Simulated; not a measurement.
# Structure of LaCuS₂

LaCuS₂, monoclinic, space group P2₁/c (No. 14), a = 6.493 Å, b = 7.226 Å, c = 6.821 Å and β = 97.9°. The picture shows the structure after relaxing cell and atoms with PBEsol.

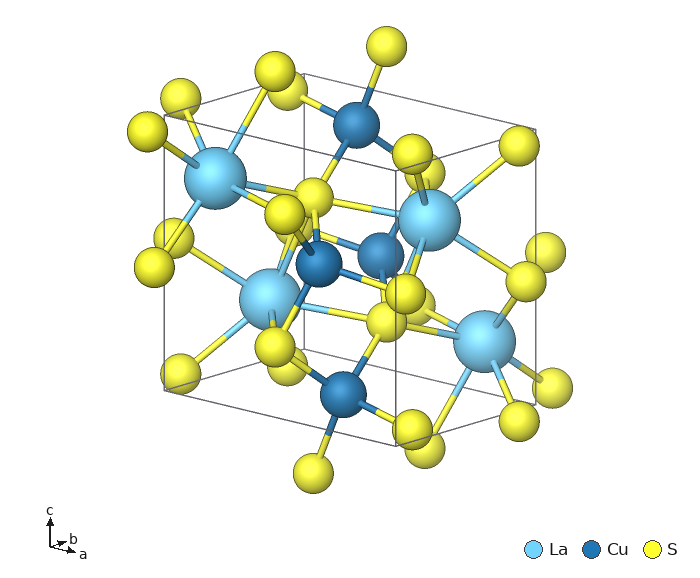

The frame is the conventional cell. Atoms beyond the cell are drawn where they complete the neighbours of those inside.

Each La has seven S neighbours, six at 2.84–2.91 Å and one at 3.08 Å. Each Cu has four S neighbours, three at 2.30–2.35 Å and one at 2.52 Å, at the corners of a distorted tetrahedron. The CuS₄ tetrahedra share edges and corners with one another. The bonds link all atoms into one three-dimensional net.

With 4 formula units in a cell of 317.0 Å³ the density is 5.59 g/cm³. Whether LaCuS₂ takes this structure at room conditions isn't tested here.

Run time: 2.6 min on 4 threads of Arm Neoverse V1, shared host (cell relaxation, PBEsol, LaCuS2, 16 atoms, k-mesh 4×4×4, cutoff 420 eV).
